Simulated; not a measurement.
# C2H4F2O2Si: single points with varied inputs

Aim: run C2H4F2O2Si under a spread of inputs, and see what each costs and gives.

Computed with an electronic-structure code, Gaussian basis. Level: the settings change from run to run.

## 1. The geometry

The structure was relaxed beforehand with PBE0-D4 in a triple-zeta def2 set.

11 atoms, charge 0, spin multiplicity 1.

Atoms are counted from 1 here; the program's logs count them from 0.

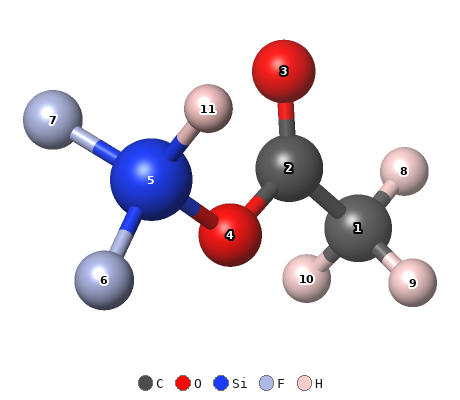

The structure; carbon dark grey, oxygen red, silicon blue, fluorine light blue, hydrogen pink; atoms are numbered from 1 in the order of the file.

## 2. HF/pcseg-2

Set apart from the defaults: charge -1, multiplicity 2, atoms shaken by 0.03 Å, high accuracy.

Input file in.yaml:

```yaml
crystal:
  periodic: [false, false, false]
  atoms:
    - {symbol: C, position_ang: [0.812729, -0.752275, 1.680213]}
    - {symbol: C, position_ang: [0.537187, -0.387612, 0.239436]}
    - {symbol: O, position_ang: [1.215056, -0.679163, -0.736889]}
    - {symbol: O, position_ang: [-0.567723, 0.370476, 0.063964]}
    - {symbol: Si, position_ang: [-0.898096, 0.869926, -1.422079]}
    - {symbol: F, position_ang: [-2.282378, 1.855303, -1.230387]}
    - {symbol: F, position_ang: [-1.476540, -0.347784, -2.356367]}
    - {symbol: H, position_ang: [1.698618, -1.419877, 1.731925]}
    - {symbol: H, position_ang: [0.842519, 0.128033, 2.262387]}
    - {symbol: H, position_ang: [-0.077383, -1.339996, 1.992785]}
    - {symbol: H, position_ang: [0.048217, 1.681049, -2.141914]}
basis:
  gaussian: {orbitals: pcseg-2}
total_charge: -1
magnetization: {spin_polarized: true, initial_magnetization: 1}
hamiltonian: {xc: {name: HF}}
accuracy: high
```

Run with:

```
> dft run in.yaml --threads 2 --pin off --events-out ev --progress --plain --max-ram 32768MiB --backend cpu
```

Output:

```text
Functional definition: HF
  name "HF"
  cite "Fock, Z. Phys. 61, 126 (1930) doi:10.1007/BF01340294"
  parent pbe
  exchange = exact_x
  correlation = 0
4944 factors; integrals over basis functions are off by at most 2.6e-8 eV
mean field evaluation 1: about -19475.0998 eV, gradient 3.3e1 eV
mean field evaluation 2: about -19475.1328 eV, gradient 3.3e1 eV
mean field evaluation 4: about -19480.3215 eV, gradient 4.2e0 eV
mean field evaluation 8: about -19480.4596 eV, gradient 2.8e-1 eV
mean field evaluation 16: about -19480.4642 eV, gradient 1.6e-6 eV
mean field evaluation 32: about -19479.7645 eV, gradient 4.1e0 eV
mean field evaluation 64: about -19480.6004 eV, gradient 1.4e0 eV
mean field evaluation 96: about -19479.8062 eV, gradient 1.6e0 eV
mean field evaluation 128: about -19479.0889 eV, gradient 1.8e0 eV
mean field evaluation 160: about -19478.9098 eV, gradient 2.3e0 eV
mean field -19480.76174207 eV, -715.9047894866 hartree, gradient 1.8e-8 eV, S^2 0.768272; 1 other end points of the search recorded, 0 dependent functions left out
reference -19480.76174207 eV, -715.9047894866 hartree; 33, 32 occupied and 237, 238 virtual orbitals, 4944 factors
Total energy: -19480.76174207 eV, -715.9047894866 hartree
```

It took 1.8 min on 2 threads of AMD EPYC 7R13, shared host; peak memory 2.5 GiB.

⟨S²⟩ 0.768.

## 3. r2SCAN0/STO-3G

This run has a point charge of 2.00 e beside it, D3(BJ) with three-body dispersion.

Input file in.yaml:

```yaml
crystal:
  periodic: [false, false, false]
  atoms:
    - {symbol: C, position_ang: [0.795435, -0.770262, 1.638726]}
    - {symbol: C, position_ang: [0.551371, -0.390927, 0.218275]}
    - {symbol: O, position_ang: [1.233626, -0.687448, -0.723647]}
    - {symbol: O, position_ang: [-0.565661, 0.359422, 0.064979]}
    - {symbol: Si, position_ang: [-0.951557, 0.880971, -1.461122]}
    - {symbol: F, position_ang: [-2.211889, 1.801322, -1.230470]}
    - {symbol: F, position_ang: [-1.413406, -0.334108, -2.349629]}
    - {symbol: H, position_ang: [1.702730, -1.363749, 1.712754]}
    - {symbol: H, position_ang: [0.879309, 0.131123, 2.249019]}
    - {symbol: H, position_ang: [-0.059214, -1.335689, 2.015650]}
    - {symbol: H, position_ang: [0.104559, 1.652345, -2.114035]}
basis:
  gaussian: {orbitals: STO-3G, point_charges: [{charge: 2.00, position_ang: [5.753, 0.289, -0.007]}]}
hamiltonian: {xc: {name: r2SCAN0}, dispersion: d3bjatm}
output: {forces: true}
```

The command is unchanged.

Output, cut to the lines that bear on the results:

```text
Functional definition: r2SCAN0
  name "r2SCAN0"
  cite "Bursch, Neugebauer, Ehlert & Grimme, J. Chem. Phys. 156, 134105 (2022) doi:10.1063/5.0086040"
  cite "Furness, Kaplan, Ning, Perdew & Sun, J. Phys. Chem. Lett. 11, 8208 (2020) doi:10.1021/acs.jpclett.0c02405"
  cite "Furness, Kaplan, Ning, Perdew & Sun, J. Phys. Chem. Lett. 11, 9248 (2020) doi:10.1021/acs.jpclett.0c03077"
  parent r2scan
[...]
586 factors; integrals over basis functions are off by at most 3.3e-5 eV
[...]
mean field -19288.74455033 eV, -708.8482878438 hartree, gradient 1.3e-5 eV, S^2 0.000000; 0 other end points of the search recorded, 0 dependent functions left out
[...]
reference -19288.74455474 eV, -708.8482880062 hartree; 32, 32 occupied and 11, 11 virtual orbitals, 586 factors
Total energy: -19288.81592407 eV, -708.8509107804 hartree
[...]
Atom 1 at     0.551371    -0.390927     0.218275 Å, force    -2.424924     1.174509     1.562847 eV/Å
Atom 2 at     1.233626    -0.687448    -0.723647 Å, force     3.477858    -1.279514    -3.970290 eV/Å
Atom 3 at    -0.565661     0.359422     0.064979 Å, force    -0.620054     0.187669     1.976067 eV/Å
Atom 4 at    -0.951557     0.880971    -1.461122 Å, force     0.794294     1.250842    -1.607529 eV/Å
Atom 5 at    -2.211889     1.801322    -1.230470 Å, force    -1.051984     0.824748     0.343218 eV/Å
Atom 6 at    -1.413406    -0.334108    -2.349629 Å, force    -0.234574    -1.287910    -0.757978 eV/Å
Atom 7 at     1.702730    -1.363749     1.712754 Å, force     0.100356    -0.200899     0.166242 eV/Å
Atom 8 at     0.879309     0.131123     2.249019 Å, force     0.058095     0.022973     0.187714 eV/Å
Atom 9 at    -0.059214    -1.335689     2.015650 Å, force     0.032235    -0.166277     0.116778 eV/Å
Atom 10 at     0.104559     1.652345    -2.114035 Å, force    -0.044317    -0.338510     0.391509 eV/Å
Dipole moment:    -0.209768     0.166676     0.179765 e Å
```

Run time: 1.7 s. Hardware: 2 threads of AMD EPYC 7R13, shared host.

Largest force 5.431 eV/Å, dipole 1.55 D.

## 4. r2SCANh/ANO-RCC-VTZP

Options: charge +1, multiplicity 2, atoms shaken by 0.08 Å, D4 dispersion.

Input file in.yaml:

```yaml
crystal:
  periodic: [false, false, false]
  atoms:
    - {symbol: C, position_ang: [0.732248, -0.604653, 1.758127]}
    - {symbol: C, position_ang: [0.484476, -0.465426, 0.266406]}
    - {symbol: O, position_ang: [1.263009, -0.683923, -0.688668]}
    - {symbol: O, position_ang: [-0.535983, 0.295462, 0.150915]}
    - {symbol: Si, position_ang: [-0.907349, 0.924808, -1.586102]}
    - {symbol: F, position_ang: [-2.173302, 1.654395, -1.256243]}
    - {symbol: F, position_ang: [-1.450963, -0.362442, -2.290685]}
    - {symbol: H, position_ang: [1.787039, -1.452700, 1.704621]}
    - {symbol: H, position_ang: [0.965278, 0.129781, 2.051529]}
    - {symbol: H, position_ang: [-0.040140, -1.219014, 2.041640]}
    - {symbol: H, position_ang: [0.016721, 1.750932, -2.114450]}
basis:
  gaussian: {orbitals: ANO-RCC-VTZP}
total_charge: 1
magnetization: {spin_polarized: true, initial_magnetization: 1}
hamiltonian: {xc: {name: r2SCANh}, dispersion: d4}
```

Same command.

Output, cut to the lines that bear on the results:

```text
Functional definition: r2SCANh
  name "r2SCANh"
  cite "Bursch, Neugebauer, Ehlert & Grimme, J. Chem. Phys. 156, 134105 (2022) doi:10.1063/5.0086040"
  cite "Furness, Kaplan, Ning, Perdew & Sun, J. Phys. Chem. Lett. 11, 8208 (2020) doi:10.1021/acs.jpclett.0c02405"
  cite "Furness, Kaplan, Ning, Perdew & Sun, J. Phys. Chem. Lett. 11, 9248 (2020) doi:10.1021/acs.jpclett.0c03077"
  parent r2scan
[...]
1849 factors; their error is unknown
[...]
mean field -19559.50681405 eV, -718.7986175065 hartree, gradient 6.3e-5 eV, S^2 0.757320; 2 other end points of the search recorded, 0 dependent functions left out
reference -19559.50683315 eV, -718.7986182084 hartree; 32, 31 occupied and 238, 239 virtual orbitals, 1849 factors
Total energy: -19559.56516029 eV, -718.8007616913 hartree
Relativity: scalar
```

Wall time 46 s (2 threads of AMD EPYC 7R13, shared host); peak memory 1.5 GiB.

⟨S²⟩ 0.757.

## 5. wPBEh/def2-mTZVPP

Set apart from the defaults: coordinates scaled by 1.05, relativity set to none.

Input file in.yaml:

```yaml
crystal:
  periodic: [false, false, false]
  atoms:
    - {symbol: C, position_ang: [0.835206, -0.808775, 1.720663]}
    - {symbol: C, position_ang: [0.578939, -0.410473, 0.229188]}
    - {symbol: O, position_ang: [1.295307, -0.721820, -0.759830]}
    - {symbol: O, position_ang: [-0.593944, 0.377393, 0.068228]}
    - {symbol: Si, position_ang: [-0.999135, 0.925019, -1.534178]}
    - {symbol: F, position_ang: [-2.322484, 1.891388, -1.291993]}
    - {symbol: F, position_ang: [-1.484077, -0.350814, -2.467111]}
    - {symbol: H, position_ang: [1.787867, -1.431937, 1.798391]}
    - {symbol: H, position_ang: [0.923275, 0.137679, 2.361470]}
    - {symbol: H, position_ang: [-0.062175, -1.402473, 2.116433]}
    - {symbol: H, position_ang: [0.109787, 1.734963, -2.219737]}
basis:
  gaussian: {orbitals: def2-mTZVPP}
hamiltonian: {xc: {name: wPBEh}, pseudopotentials: {relativity: none}}
```

The command is unchanged.

Output, cut to the lines that bear on the results:

```text
Functional definition: wPBEh
  name "wPBEh"
  cite "Heyd, Scuseria & Ernzerhof, J. Chem. Phys. 118, 8207 (2003) doi:10.1063/1.1564060"
  cite "Krukau, Vydrov, Izmaylov & Scuseria, J. Chem. Phys. 125, 224106 (2006) doi:10.1063/1.2404663"
  cite "Heyd & Scuseria, J. Chem. Phys. 120, 7274 (2004) doi:10.1063/1.1668634"
  cite "Ernzerhof & Perdew, J. Chem. Phys. 109, 3313 (1998) doi:10.1063/1.476928"
  cite "Perdew, Burke & Ernzerhof, Phys. Rev. Lett. 77, 3865 (1996) doi:10.1103/PhysRevLett.77.3865"
  parent pbe
[...]
1486 factors; their error is unknown
125 factors; integrals over basis functions are off by at most 3.0e-7 eV
[...]
mean field -19540.06640687 eV, -718.0841957197 hartree, gradient 4.4e-5 eV, S^2 0.000000; 0 other end points of the search recorded, 0 dependent functions left out
reference -19540.06644372 eV, -718.0841970739 hartree; 32, 32 occupied and 149, 149 virtual orbitals, 1486 factors
Total energy: -19540.06644372 eV, -718.0841970739 hartree
```

Wall time 3.6 s (2 threads of AMD EPYC 7R13, shared host).

## 6. B97/aug-cc-pVTZ

This run has high accuracy, the search for lower states set to light.

Input file in.yaml:

```yaml
crystal:
  periodic: [false, false, false]
  atoms:
    - {symbol: C, position_ang: [0.795435, -0.770262, 1.638726]}
    - {symbol: C, position_ang: [0.551371, -0.390927, 0.218275]}
    - {symbol: O, position_ang: [1.233626, -0.687448, -0.723647]}
    - {symbol: O, position_ang: [-0.565661, 0.359422, 0.064979]}
    - {symbol: Si, position_ang: [-0.951557, 0.880971, -1.461122]}
    - {symbol: F, position_ang: [-2.211889, 1.801322, -1.230470]}
    - {symbol: F, position_ang: [-1.413406, -0.334108, -2.349629]}
    - {symbol: H, position_ang: [1.702730, -1.363749, 1.712754]}
    - {symbol: H, position_ang: [0.879309, 0.131123, 2.249019]}
    - {symbol: H, position_ang: [-0.059214, -1.335689, 2.015650]}
    - {symbol: H, position_ang: [0.104559, 1.652345, -2.114035]}
basis:
  gaussian: {orbitals: aug-cc-pVTZ}
hamiltonian: {xc: {name: B97}}
accuracy: high
scf: {lower_state_search: light}
output: {forces: true}
```

Run with:

```
> dft run in.yaml --threads 2 --pin off --events-out ev --progress --plain --max-ram 32768MiB --backend cuda --devices 0, --max-vram 18GiB
```

Output, cut to the lines that bear on the results:

```text
Functional definition: B97
  name "B97"
  cite "Becke, J. Chem. Phys. 107, 8554 (1997) doi:10.1063/1.475007"
[...]
      + integral(e_c_pw_opposite_spin*poly(b97_u_opposite, cos0, cos1, cos2))
6480 factors; integrals over basis functions are off by at most 5.3e-9 eV
[...]
mean field -19549.76161526 eV, -718.4404880563 hartree, gradient 5.1e-8 eV, S^2 0.000000; 0 other end points of the search recorded, 0 dependent functions left out
[...]
reference -19549.76161973 eV, -718.4404882208 hartree; 32, 32 occupied and 386, 386 virtual orbitals, 6480 factors
Total energy: -19549.76161973 eV, -718.4404882208 hartree
Atom 0 at     0.795435    -0.770262     1.638726 Å, force     0.059533    -0.084721     0.292050 eV/Å
Atom 1 at     0.551371    -0.390927     0.218275 Å, force    -0.070641     0.020433     0.162332 eV/Å
Atom 2 at     1.233626    -0.687448    -0.723647 Å, force     0.356882    -0.161529    -0.418780 eV/Å
Atom 3 at    -0.565661     0.359422     0.064979 Å, force    -0.183998     0.070447     0.308847 eV/Å
Atom 4 at    -0.951557     0.880971    -1.461122 Å, force     0.497332     0.264154    -0.121579 eV/Å
Atom 5 at    -2.211889     1.801322    -1.230470 Å, force    -0.493585     0.370858     0.083623 eV/Å
Atom 6 at    -1.413406    -0.334108    -2.349629 Å, force    -0.189680    -0.476300    -0.366679 eV/Å
Atom 7 at     1.702730    -1.363749     1.712754 Å, force     0.014893    -0.012601     0.019546 eV/Å
Atom 8 at     0.879309     0.131123     2.249019 Å, force     0.009021     0.011464     0.030876 eV/Å
Atom 9 at    -0.059214    -1.335689     2.015650 Å, force    -0.011327    -0.018972     0.025300 eV/Å
Atom 10 at     0.104559     1.652345    -2.114035 Å, force     0.011570     0.016767    -0.015537 eV/Å
Dipole moment:     0.149803     0.070160     0.496922 e Å
```

It took 21 s on 1 × H100 (card shared with other runs) with 2 threads of AMD EPYC 7R13, shared host; peak host memory 1.8 GiB.

Largest force 0.630 eV/Å, dipole 2.52 D.

[end of part 1 of 2]
